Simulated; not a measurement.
**Geometry relaxation, with input and output: RuW12O4 (part 1 of 4)**

RuW12O4 (slab, 17 atoms in the cell), computed with DFT PBE+D3(BJ), scalar-relativistic, plane waves, PAW, no spin polarisation.

The structure derives from an entry of the Crystallography Open Database. The input holds or restrains some coordinates. Forces given for the steps count only the free coordinates. It belongs to a series of runs on one base structure; here: 1 RuO4 a cell, flat, over a top W site.

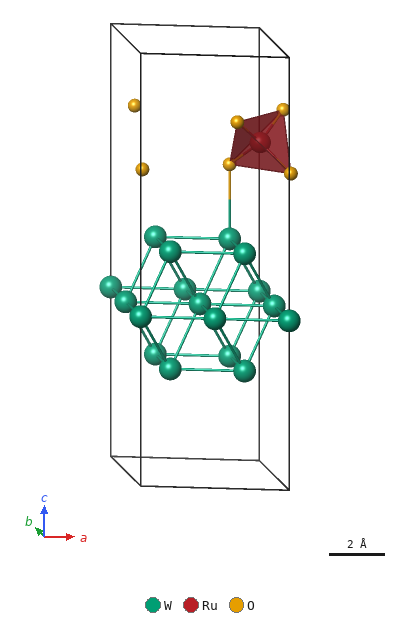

Fig. 1: The input geometry (polyhedral view of the cell of the calculation, with the vacuum cut short, seen slightly off an axis; polyhedra are completed across the faces of the cell). An atom can appear more than once, as a periodic image.

The input:
```yaml
crystal:
  lattice:
    - [5.4721979616, 0.0, 0.0]
    - [-1.8240659872, 5.1592377156, 0.0]
    - [0.0, 0.0, 24.4425309258]
  atoms:
    - { symbol: W, position: [0.25, 0.25, 0.3272983483] }
    - { symbol: W, position: [0.25, 0.75, 0.3272983483] }
    - { symbol: W, position: [0.75, 0.25, 0.3272983483] }
    - { symbol: W, position: [0.75, 0.75, 0.3272983483] }
    - { symbol: W, position: [0.5, 0.5, 0.4167101077] }
    - { symbol: W, position: [0.5, 0.0, 0.4167101077] }
    - { symbol: W, position: [0.0, 0.5, 0.4167101077] }
    - { symbol: W, position: [0.0, 0.0, 0.4167101077] }
    - { symbol: W, position: [0.75, 0.75, 0.5060940993] }
    - { symbol: W, position: [0.75, 0.25, 0.5060940993] }
    - { symbol: W, position: [0.25, 0.75, 0.5060940993] }
    - { symbol: W, position: [0.25, 0.25, 0.5060940993] }
    - { symbol: Ru, position: [0.929945015, 0.6194183376, 0.6602229827] }
    - { symbol: O, position: [0.75, 0.75, 0.6198302753] }
    - { symbol: O, position: [0.7278310691, 0.3823770468, 0.7006115989] }
    - { symbol: O, position: [1.132085124, 0.8564606395, 0.7006115989] }
    - { symbol: O, position: [1.1099072004, 0.4888508771, 0.6198302753] }
basis:
  ecutwfc: 420
kpoints:
  mp_grid: { grid: [4, 4, 1] }
hamiltonian:
  xc: pbe
  dispersion: d3bj
scf:
  occupations: { method: gaussian, width: 0.1 }
output:
  forces: true
  eigenvalues: true
relax:
  adjacent_minimum: "off"
  f_tol: 0.04
  max_steps: 100
  constraints: [{ sites: [0, 1, 2, 3] }]
efield:
  axis: 3
  dipole_correction: true
  ramp_width: 0.04
```

Command:
```bash
dft run input.yaml --threads 4 --pin off --max-ram 10240MiB --backend cpu --events-out ev --progress --plain --runs-dir out
```

Log:
```
Engine: dft, aarch64-unknown-linux-gnu
Pseudopotentials: kind: paw
Pseudopotential: W, paw, valence charge 14, recommended cutoff 420 eV (normal), W.paw
Pseudopotential: Ru, paw, valence charge 16, recommended cutoff 420 eV (normal), Ru.paw
Pseudopotential: O, paw, valence charge 6, recommended cutoff 420 eV (normal), O.paw
Functional definition: PBE
  parameter kappa = 0.804
  parameter beta = 0.06672455060314922
  exchange = pbe_x(kappa = kappa, mu = beta*pi^2/3)
  correlation = pbe_c(beta = beta)
Crystal: 17 atoms, lattice volume = 690.071 Å³
Basis set: ecut = 420 eV, 13525 PW (Γ), exchange–correlation on 80×80×360 points (8 copies of the dense FFT grid, shifted against one another)
Bands: 125, of which v1, the nominal top of the filled ones, is band 104 counted from 1 (103 counted from 0)
Symmetry: 1 space group operations
Space group: P1 (ITA 1), of the structure as read, at distance tolerance 8.8e-5 Å
k-points: 10 of 16 (time reversal used)
Non-local potential: W, projectors of the file, l = 0: 3, l = 1: 2, l = 2: 2, l = 3: 1
Non-local potential: Ru, projectors of the file, l = 0: 3, l = 1: 2, l = 2: 2, l = 3: 1
Non-local potential: O, projectors of the file, l = 0: 2, l = 1: 2, l = 2: 1
PAW form: soft (Blöchl's): semilocal exchange-correlation on the pseudo side does not see the compensation charge
PAW one-centre angular grid: W, 590 points (default); XC on 64 Gauss nodes
PAW one-centre angular grid: Ru, 590 points (default); XC on 64 Gauss nodes
PAW one-centre angular grid: O, 110 points (default); XC on 64 Gauss nodes
Initial density: superposition of atomic densities (neutral atoms: chi_scale 0, normalization atom), corrected by the library's trained network
Initial wavefunctions: pseudopotential atomic-orbital guess
Functional: x = pbe(κ = 0.804, μ = 0.2195149727645171), c = pbe(β = 0.06672455060314922)
SCF iter   1: F=—  HF=-132755.520120 eV  |F-HF|=—  |Δ(HF+E_count)|=         —  Δρ=1.24e-2  dr2=8.05e0  ethr=1.77e-3  p=-0.324 e·Å  D=-8.50e-2 V/Å  ΔV_dip=2.08 eV  dr2_dipole=1.07e0  V_vac-E_F(+/−)=7.16/5.08 eV  ⟨swp⟩=9.4  Hψ=6436  notcnv=0
efield: sawtooth ramp at fractional position 0.9940 (placed from the atoms, in the widest stretch of the axis that holds none; the zero of the levels goes with the place), width 0.0400; the density the first Hamiltonian is built on has a dipole p = -0.324 e·Å; the dipole correction subtracts the counter field D = -8.50e-2 V/Å, which shifts the + side's vacuum level by +2.08 eV against the − side's; the planar-averaged density in the ramp window peaks in size at 2.9e-5 e/Å³
preconditioner: auto → LDOS  [insulator: Δε(μ)=0.103 eV  Ē_g=5.945 eV  σ=0.100 eV  W_gap=0.52  n_scr=116 (ndim 8)  ℏωp=14.4 eV  f_vac=0.553  D(μ)=11.16/eV (n_scr^D=62)  ε∞_Penn≈6.9  β→1.0]
SCF iter   2: F=—  HF=-132756.141020 eV  |F-HF|=—  |Δ(HF+E_count)|=   6.21e-1  Δρ=3.89e-2  dr2=7.79e1  ethr=1.77e-3  p=-0.172 e·Å  D=-4.52e-2 V/Å  ΔV_dip=1.10 eV  dr2_dipole=2.86e1  V_vac-E_F(+/−)=6.20/5.09 eV  ⟨swp⟩=3.2  Hψ=2065  notcnv=0  defer=125  recentre
SCF iter   3: F=—  HF=-132755.160963 eV  |F-HF|=—  |Δ(HF+E_count)|=   9.80e-1  Δρ=7.53e-3  dr2=3.36e0  ethr=1.77e-3  p=-0.314 e·Å  D=-8.22e-2 V/Å  ΔV_dip=2.01 eV  dr2_dipole=8.65e-1  V_vac-E_F(+/−)=7.01/5.00 eV  ⟨swp⟩=2.5  Hψ=2008  notcnv=0  defer=39
SCF iter   4: F=—  HF=-132754.991101 eV  |F-HF|=—  |Δ(HF+E_count)|=   1.70e-1  Δρ=5.91e-3  dr2=1.56e0  ethr=1.62e-3  p=-0.275 e·Å  D=-7.21e-2 V/Å  ΔV_dip=1.76 eV  dr2_dipole=5.06e-1  V_vac-E_F(+/−)=6.68/4.91 eV  ⟨swp⟩=1.4  Hψ=1457  notcnv=0  defer=85
SCF iter   5: F=—  HF=-132754.939377 eV  |F-HF|=—  |Δ(HF+E_count)|=   5.17e-2  Δρ=3.83e-3  dr2=8.43e-1  ethr=7.49e-4  p=-0.270 e·Å  D=-7.08e-2 V/Å  ΔV_dip=1.73 eV  dr2_dipole=3.60e-1  V_vac-E_F(+/−)=6.63/4.90 eV  ⟨swp⟩=2.0  Hψ=1453  notcnv=0  defer=109
SCF iter   6: F=—  HF=-132754.900312 eV  |F-HF|=—  |Δ(HF+E_count)|=   3.91e-2  Δρ=2.49e-3  dr2=3.51e-1  ethr=4.05e-4  p=-0.249 e·Å  D=-6.53e-2 V/Å  ΔV_dip=1.60 eV  dr2_dipole=1.65e-1  V_vac-E_F(+/−)=6.48/4.88 eV  ⟨swp⟩=1.0  Hψ=1376  notcnv=0  defer=110
SCF iter   7: F=—  HF=-132754.882492 eV  |F-HF|=—  |Δ(HF+E_count)|=   1.78e-2  Δρ=1.02e-3  dr2=4.64e-2  ethr=1.69e-4  p=-0.228 e·Å  D=-5.97e-2 V/Å  ΔV_dip=1.46 eV  dr2_dipole=2.11e-2  V_vac-E_F(+/−)=6.34/4.88 eV  ⟨swp⟩=1.1  Hψ=1200  notcnv=0  defer=112
SCF iter   8: F=—  HF=-132754.880825 eV  |F-HF|=—  |Δ(HF+E_count)|=   1.67e-3  Δρ=2.92e-4  dr2=8.80e-4  ethr=2.23e-5  p=-0.220 e·Å  D=-5.77e-2 V/Å  ΔV_dip=1.41 eV  dr2_dipole=3.12e-5  V_vac-E_F(+/−)=6.29/4.88 eV  ⟨swp⟩=2.0  Hψ=1548  notcnv=0  defer=112
SCF iter   9: F=—  HF=-132754.881316 eV  |F-HF|=—  |Δ(HF+E_count)|=   4.92e-4  Δρ=4.33e-4  dr2=1.06e-2  ethr=4.23e-7  p=-0.224 e·Å  D=-5.87e-2 V/Å  ΔV_dip=1.43 eV  dr2_dipole=5.03e-3  V_vac-E_F(+/−)=6.31/4.88 eV  ⟨swp⟩=2.5  Hψ=2201  notcnv=0  defer=112
SCF iter  10: F=—  HF=-132754.880919 eV  |F-HF|=—  |Δ(HF+E_count)|=   3.98e-4  Δρ=9.54e-5  dr2=4.13e-4  ethr=4.23e-7  p=-0.219 e·Å  D=-5.75e-2 V/Å  ΔV_dip=1.41 eV  dr2_dipole=1.47e-4  V_vac-E_F(+/−)=6.29/4.88 eV  ⟨swp⟩=2.1  Hψ=1622  notcnv=0  defer=112
SCF iter  11: F=-132754.880887 eV  HF=-132754.880907 eV  |F-HF|=2.06e-5  |Δ(HF+E_count)|=   1.13e-5  Δρ=2.43e-5  dr2=1.59e-5  ethr=1.92e-8  p=-0.220 e·Å  D=-5.78e-2 V/Å  ΔV_dip=1.41 eV  dr2_dipole=7.72e-6  V_vac-E_F(+/−)=6.29/4.88 eV  ⟨swp⟩=14.9  Hψ=6250  notcnv=0
SCF 1 converged in 11 iterations: F = -132754.880887 eV  dr2 = 1.59e-5
  greatest PAW one-centre occupation: 1.000 electrons in one spin orbital (limit 2), on the W atom at site 0 (counted from 0), in its partial waves of l = 0
relax step   1: F+E_penalty+E_count = -132754.88088661 eV  Δ(F+E_penalty+E_count) = +0.000e0 eV  max|allowed force component| = 2.577e0 eV/Å  Δτ_max = 0.0000 Å  (11 SCF iters, dr2 threshold 4.00e-5 eV, accepted)
Initial density: handed on by an earlier stage of this run
Initial wavefunctions: those handed on with the density
iter 1 solved again at ethr=8.18e-4 eV; its pass at ethr=3.10e-3 eV (dr2=1.70e0 eV) is discarded
SCF iter   1: F=—  HF=-132755.449523 eV  |F-HF|=—  |Δ(HF+E_count)|=         —  Δρ=9.77e-3  dr2=1.94e0  ethr=8.18e-4  p=-0.220 e·Å  D=-5.78e-2 V/Å  ΔV_dip=1.41 eV  dr2_dipole=6.71e-1  V_vac-E_F(+/−)=6.31/4.90 eV  ⟨swp⟩=1.5  Hψ=4141  notcnv=0  defer=95
efield: sawtooth ramp at fractional position 0.9940 (handed on by an earlier solve), width 0.0400; the density the first Hamiltonian is built on has a dipole p = -0.220 e·Å; the dipole correction subtracts the counter field D = -5.78e-2 V/Å, which shifts the + side's vacuum level by +1.41 eV against the − side's; the planar-averaged density in the ramp window peaks in size at 1.5e-6 e/Å³
eigensolver tolerance schedule calibrated: the retry pair's looser diagonalisation under-reported the residual by θ = 0.12 (0.21/decade); ethr = c·dr2/N_el runs at the constant in force after the calibration composes with the one it found (an armed cap, an earlier calibration), c = 2.2e-2
preconditioner: auto → LDOS  [metal: Δε(μ)=0.046 eV  Ē_g=6.053 eV  σ=0.100 eV  W_gap=0.25  n_scr=116 (ndim 8)  ℏωp=14.4 eV  f_vac=0.556  D(μ)=12.47/eV (n_scr^D=76)  β→1.0]
SCF iter   2: F=—  HF=-132755.367003 eV  |F-HF|=—  |Δ(HF+E_count)|=   8.25e-2  Δρ=4.29e-3  dr2=2.19e-1  ethr=2.04e-4  p=-0.211 e·Å  D=-5.53e-2 V/Å  ΔV_dip=1.35 eV  dr2_dipole=1.21e-2  V_vac-E_F(+/−)=6.28/4.93 eV  ⟨swp⟩=3.0  Hψ=2633  notcnv=0  defer=95
SCF iter   3: F=—  HF=-132755.360696 eV  |F-HF|=—  |Δ(HF+E_count)|=   6.31e-3  Δρ=2.63e-3  dr2=1.42e-1  ethr=2.30e-5  p=-0.219 e·Å  D=-5.75e-2 V/Å  ΔV_dip=1.41 eV  dr2_dipole=8.03e-3  V_vac-E_F(+/−)=6.32/4.92 eV  ⟨swp⟩=3.0  Hψ=2804  notcnv=0  defer=103
SCF iter   4: F=—  HF=-132755.348533 eV  |F-HF|=—  |Δ(HF+E_count)|=   1.22e-2  Δρ=1.02e-3  dr2=1.49e-2  ethr=1.49e-5  p=-0.221 e·Å  D=-5.78e-2 V/Å  ΔV_dip=1.41 eV  dr2_dipole=2.63e-3  V_vac-E_F(+/−)=6.33/4.92 eV  ⟨swp⟩=2.2  Hψ=1759  notcnv=0  defer=103
SCF iter   5: F=—  HF=-132755.346716 eV  |F-HF|=—  |Δ(HF+E_count)|=   1.82e-3  Δρ=3.24e-4  dr2=2.41e-3  ethr=1.56e-6  p=-0.220 e·Å  D=-5.76e-2 V/Å  ΔV_dip=1.41 eV  dr2_dipole=6.69e-4  V_vac-E_F(+/−)=6.33/4.92 eV  ⟨swp⟩=3.0  Hψ=2539  notcnv=0  defer=106
SCF iter   6: F=—  HF=-132755.346872 eV  |F-HF|=—  |Δ(HF+E_count)|=   1.56e-4  Δρ=1.11e-4  dr2=1.97e-4  ethr=2.53e-7  p=-0.219 e·Å  D=-5.74e-2 V/Å  ΔV_dip=1.40 eV  dr2_dipole=6.46e-5  V_vac-E_F(+/−)=6.33/4.92 eV  ⟨swp⟩=2.2  Hψ=2065  notcnv=0  defer=109
SCF iter   7: F=-132755.346959 eV  HF=-132755.346957 eV  |F-HF|=1.50e-6  |Δ(HF+E_count)|=   8.49e-5  Δρ=3.23e-5  dr2=6.73e-6  ethr=1.05e-8  p=-0.219 e·Å  D=-5.74e-2 V/Å  ΔV_dip=1.40 eV  dr2_dipole=4.98e-7  V_vac-E_F(+/−)=6.33/4.93 eV  ⟨swp⟩=13.4  Hψ=6609  notcnv=0
SCF 2 converged in 7 iterations: F = -132755.346959 eV  dr2 = 6.73e-6
[... from here on the iterations of each SCF are left out, up to the last one ...]
relax step   2: F+E_penalty+E_count = -132755.34695878 eV  Δ(F+E_penalty+E_count) = -4.661e-1 eV  max|allowed force component| = 2.149e0 eV/Å  Δτ_max = 0.1943 Å  (7 SCF iters, dr2 threshold 1.00e-4 eV, accepted)
[... from here on the SCF iterations and repeated set-up lines of each step are left out, up to the last step ...]
SCF 3 converged in 7 iterations: F = -132755.776272 eV  dr2 = 8.47e-6
relax step   3: F+E_penalty+E_count = -132755.77627160 eV  Δ(F+E_penalty+E_count) = -4.293e-1 eV  max|allowed force component| = 2.188e0 eV/Å  Δτ_max = 0.1945 Å  (7 SCF iters, dr2 threshold 1.00e-4 eV, accepted)
SCF 4 converged in 7 iterations: F = -132756.214015 eV  dr2 = 2.14e-5
relax step   4: F+E_penalty+E_count = -132756.21401516 eV  Δ(F+E_penalty+E_count) = -4.377e-1 eV  max|allowed force component| = 1.638e0 eV/Å  Δτ_max = 0.1948 Å  (7 SCF iters, dr2 threshold 1.00e-4 eV, accepted)
SCF 5 converged in 8 iterations: F = -132756.624139 eV  dr2 = 1.02e-5
relax step   5: F+E_penalty+E_count = -132756.62413950 eV  Δ(F+E_penalty+E_count) = -4.101e-1 eV  max|allowed force component| = 1.696e0 eV/Å  Δτ_max = 0.1949 Å  (8 SCF iters, dr2 threshold 1.00e-4 eV, accepted)
SCF 6 converged in 6 iterations: F = -132757.086927 eV  dr2 = 7.55e-5
relax step   6: F+E_penalty+E_count = -132757.08692736 eV  Δ(F+E_penalty+E_count) = -4.628e-1 eV  max|allowed force component| = 1.547e0 eV/Å  Δτ_max = 0.1948 Å  (6 SCF iters, dr2 threshold 1.00e-4 eV, accepted)
SCF 7 converged in 7 iterations: F = -132757.474981 eV  dr2 = 6.92e-6
relax step   7: F+E_penalty+E_count = -132757.47498148 eV  Δ(F+E_penalty+E_count) = -3.881e-1 eV  max|allowed force component| = 1.132e0 eV/Å  Δτ_max = 0.1955 Å  (7 SCF iters, dr2 threshold 1.00e-4 eV, accepted)
SCF 8 converged in 6 iterations: F = -132757.658092 eV  dr2 = 8.63e-5
relax step   8: F+E_penalty+E_count = -132757.65809223 eV  Δ(F+E_penalty+E_count) = -1.831e-1 eV  max|allowed force component| = 1.189e0 eV/Å  Δτ_max = 0.1949 Å  (6 SCF iters, dr2 threshold 1.00e-4 eV, accepted)
SCF 9 converged in 6 iterations: F = -132757.927669 eV  dr2 = 8.79e-5
relax step   9: F+E_penalty+E_count = -132757.92766895 eV  Δ(F+E_penalty+E_count) = -2.696e-1 eV  max|allowed force component| = 6.463e-1 eV/Å  Δτ_max = 0.1949 Å  (6 SCF iters, dr2 threshold 1.00e-4 eV, accepted)
SCF 10 converged in 6 iterations: F = -132758.178632 eV  dr2 = 1.48e-5
relax step  10: F+E_penalty+E_count = -132758.17863190 eV  Δ(F+E_penalty+E_count) = -2.510e-1 eV  max|allowed force component| = 5.301e-1 eV/Å  Δτ_max = 0.1947 Å  (6 SCF iters, dr2 threshold 1.00e-4 eV, accepted)
SCF 11 converged in 6 iterations: F = -132758.358892 eV  dr2 = 2.34e-5
relax step  11: F+E_penalty+E_count = -132758.35889214 eV  Δ(F+E_penalty+E_count) = -1.803e-1 eV  max|allowed force component| = 3.923e-1 eV/Å  Δτ_max = 0.1940 Å  (6 SCF iters, dr2 threshold 8.31e-5 eV, accepted)
SCF 12 converged in 7 iterations: F = -132758.404027 eV  dr2 = 2.46e-6
relax step  12: F+E_penalty+E_count = -132758.40402690 eV  Δ(F+E_penalty+E_count) = -4.513e-2 eV  max|allowed force component| = 6.590e-1 eV/Å  Δτ_max = 0.1950 Å  (7 SCF iters, dr2 threshold 8.43e-5 eV, accepted)
SCF 13 converged in 7 iterations: F = -132758.486617 eV  dr2 = 8.74e-6
relax step  13: F+E_penalty+E_count = -132758.48661701 eV  Δ(F+E_penalty+E_count) = -8.259e-2 eV  max|allowed force component| = 2.372e-1 eV/Å  Δτ_max = 0.1911 Å  (7 SCF iters, dr2 threshold 1.00e-4 eV, accepted)
SCF 14 converged in 8 iterations: F = -132758.544302 eV  dr2 = 5.57e-6
relax step  14: F+E_penalty+E_count = -132758.54430213 eV  Δ(F+E_penalty+E_count) = -5.769e-2 eV  max|allowed force component| = 3.921e-1 eV/Å  Δτ_max = 0.2000 Å  (8 SCF iters, dr2 threshold 7.29e-6 eV, accepted)
SCF 15 converged in 8 iterations: F = -132758.618059 eV  dr2 = 1.38e-5
relax step  15: F+E_penalty+E_count = -132758.61805852 eV  Δ(F+E_penalty+E_count) = -7.376e-2 eV  max|allowed force component| = 7.144e-1 eV/Å  Δτ_max = 0.1954 Å  (8 SCF iters, dr2 threshold 1.99e-5 eV, accepted)
SCF 16 converged in 7 iterations: F = -132758.708373 eV  dr2 = 2.33e-5
relax step  16: F+E_penalty+E_count = -132758.70837305 eV  Δ(F+E_penalty+E_count) = -9.031e-2 eV  max|allowed force component| = 7.402e-1 eV/Å  Δτ_max = 0.1952 Å  (7 SCF iters, dr2 threshold 1.00e-4 eV, accepted)
SCF 17 converged in 6 iterations: F = -132758.822811 eV  dr2 = 4.01e-5
relax step  17: F+E_penalty+E_count = -132758.82281103 eV  Δ(F+E_penalty+E_count) = -1.144e-1 eV  max|allowed force component| = 4.975e-1 eV/Å  Δτ_max = 0.1958 Å  (6 SCF iters, dr2 threshold 1.00e-4 eV, accepted)
SCF 18 converged in 7 iterations: F = -132758.961338 eV  dr2 = 7.35e-6
relax step  18: F+E_penalty+E_count = -132758.96133769 eV  Δ(F+E_penalty+E_count) = -1.385e-1 eV  max|allowed force component| = 6.550e-1 eV/Å  Δτ_max = 0.1969 Å  (7 SCF iters, dr2 threshold 1.00e-4 eV, accepted)
SCF 19 converged in 7 iterations: F = -132759.118620 eV  dr2 = 2.13e-5
relax step  19: F+E_penalty+E_count = -132759.11862025 eV  Δ(F+E_penalty+E_count) = -1.573e-1 eV  max|allowed force component| = 6.518e-1 eV/Å  Δτ_max = 0.1940 Å  (7 SCF iters, dr2 threshold 1.00e-4 eV, accepted)
SCF 20 converged in 7 iterations: F = -132759.277872 eV  dr2 = 1.29e-5
relax step  20: F+E_penalty+E_count = -132759.27787221 eV  Δ(F+E_penalty+E_count) = -1.593e-1 eV  max|allowed force component| = 4.498e-1 eV/Å  Δτ_max = 0.1960 Å  (7 SCF iters, dr2 threshold 1.00e-4 eV, accepted)
SCF 21 converged in 7 iterations: F = -132759.416348 eV  dr2 = 1.85e-5
relax step  21: F+E_penalty+E_count = -132759.41634809 eV  Δ(F+E_penalty+E_count) = -1.385e-1 eV  max|allowed force component| = 5.232e-1 eV/Å  Δτ_max = 0.1950 Å  (7 SCF iters, dr2 threshold 9.64e-5 eV, accepted)
SCF 22 converged in 7 iterations: F = -132759.544196 eV  dr2 = 5.94e-6
relax step  22: F+E_penalty+E_count = -132759.54419644 eV  Δ(F+E_penalty+E_count) = -1.278e-1 eV  max|allowed force component| = 3.892e-1 eV/Å  Δτ_max = 0.1954 Å  (7 SCF iters, dr2 threshold 1.00e-4 eV, accepted)
SCF 23 converged in 6 iterations: F = -132759.672336 eV  dr2 = 4.16e-5
relax step  23: F+E_penalty+E_count = -132759.67233552 eV  Δ(F+E_penalty+E_count) = -1.281e-1 eV  max|allowed force component| = 3.715e-1 eV/Å  Δτ_max = 0.1953 Å  (6 SCF iters, dr2 threshold 8.38e-5 eV, accepted)
SCF 24 converged in 7 iterations: F = -132759.813274 eV  dr2 = 7.89e-6
relax step  24: F+E_penalty+E_count = -132759.81327428 eV  Δ(F+E_penalty+E_count) = -1.409e-1 eV  max|allowed force component| = 2.221e-1 eV/Å  Δτ_max = 0.1943 Å  (7 SCF iters, dr2 threshold 7.63e-5 eV, accepted)
SCF 25 converged in 8 iterations: F = -132759.950426 eV  dr2 = 3.29e-6
relax step  25: F+E_penalty+E_count = -132759.95042645 eV  Δ(F+E_penalty+E_count) = -1.372e-1 eV  max|allowed force component| = 3.577e-1 eV/Å  Δτ_max = 0.1952 Å  (8 SCF iters, dr2 threshold 1.76e-5 eV, accepted)
SCF 26 converged in 7 iterations: F = -132760.116828 eV  dr2 = 1.19e-5
relax step  26: F+E_penalty+E_count = -132760.11682790 eV  Δ(F+E_penalty+E_count) = -1.664e-1 eV  max|allowed force component| = 5.742e-1 eV/Å  Δτ_max = 0.1935 Å  (7 SCF iters, dr2 threshold 4.57e-5 eV, accepted)
SCF 27 converged in 7 iterations: F = -132760.265363 eV  dr2 = 1.54e-5
relax step  27: F+E_penalty+E_count = -132760.26536293 eV  Δ(F+E_penalty+E_count) = -1.485e-1 eV  max|allowed force component| = 4.947e0 eV/Å  Δτ_max = 0.1947 Å  (7 SCF iters, dr2 threshold 1.00e-4 eV, accepted)
SCF 28 converged in 8 iterations: F = -132760.377820 eV  dr2 = 9.36e-6
relax step  28: F+E_penalty+E_count = -132760.37781961 eV  Δ(F+E_penalty+E_count) = -1.125e-1 eV  max|allowed force component| = 1.344e0 eV/Å  Δτ_max = 0.1954 Å  (8 SCF iters, dr2 threshold 1.00e-4 eV, accepted)
SCF 29 converged in 7 iterations: F = -132760.584210 eV  dr2 = 1.10e-5
relax step  29: F+E_penalty+E_count = -132760.58421017 eV  Δ(F+E_penalty+E_count) = -2.064e-1 eV  max|allowed force component| = 1.105e0 eV/Å  Δτ_max = 0.1964 Å  (7 SCF iters, dr2 threshold 1.00e-4 eV, accepted)
SCF 30 converged in 7 iterations: F = -132760.723411 eV  dr2 = 4.26e-5
relax step  30: F+E_penalty+E_count = -132760.72341119 eV  Δ(F+E_penalty+E_count) = -1.392e-1 eV  max|allowed force component| = 6.170e-1 eV/Å  Δτ_max = 0.1921 Å  (7 SCF iters, dr2 threshold 9.02e-5 eV, accepted)
SCF 31 converged in 8 iterations: F = -132760.836316 eV  dr2 = 1.15e-5
relax step  31: F+E_penalty+E_count = -132760.83631603 eV  Δ(F+E_penalty+E_count) = -1.129e-1 eV  max|allowed force component| = 6.745e-1 eV/Å  Δτ_max = 0.2000 Å  (8 SCF iters, dr2 threshold 1.00e-4 eV, accepted)
SCF 32 converged in 8 iterations: F = -132760.924266 eV  dr2 = 1.96e-5
relax step  32: F+E_penalty+E_count = -132760.92426622 eV  Δ(F+E_penalty+E_count) = -8.795e-2 eV  max|allowed force component| = 4.827e-1 eV/Å  Δτ_max = 0.1955 Å  (8 SCF iters, dr2 threshold 1.00e-4 eV, accepted)
SCF 33 converged in 7 iterations: F = -132761.047545 eV  dr2 = 4.58e-5
```

Time and hardware: the PBE+D3(BJ) relaxation behind this (17 atoms in its input) took 23 min of wall time on 4 threads of Arm Neoverse V1, with a peak memory of 2.2 GiB. The host was shared, so the time is rough. The program was a development build.
